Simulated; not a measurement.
# Electron bands of SnO₂

Cassiterite (SnO₂) (space group P4₂/mnm, No. 136); a = 4.738 Å and c = 3.187 Å. These bands were calculated with the PBE functional (a plane-wave cutoff of 420 eV and 6 × 6 × 8 k-points). Dots are the computed points. Zero is the top of the valence band.

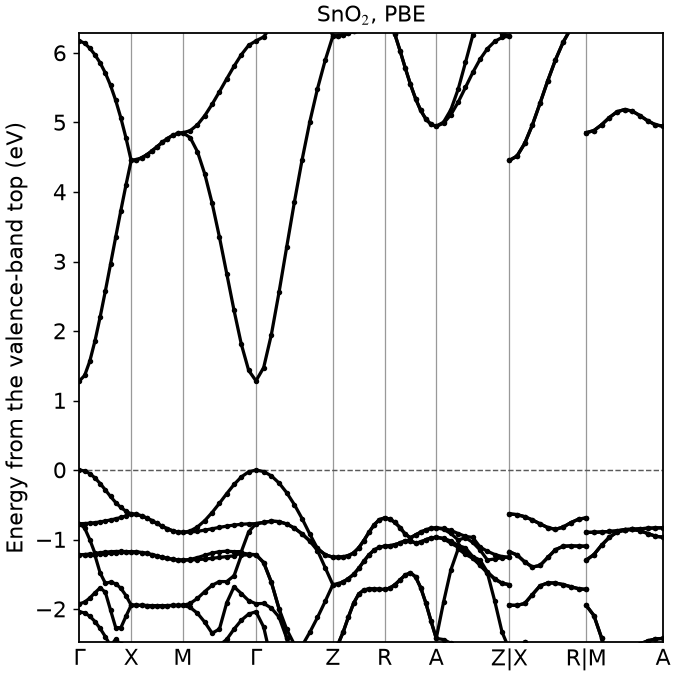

**Where on the path is the highest filled state?** At Γ.

**Where does the lowest empty state lie?** At Γ.

**Is the gap on this path direct, and how large is it?** Direct, 1.28 eV.

Gaps from PBE tend to fall short of measured ones, often by a third or more. No spin–orbit coupling is included, which for Sn changes the bands noticeably.

Measured cost: 14 s on 1 × NVIDIA H100 80GB HBM3 (shared by up to 6 runs) with 3 threads of AMD EPYC 7R13 (Zen 3), shared host (SCF and bands, PBE, SnO2, 6 atoms, k-mesh 6×6×8, cutoff 420 eV).
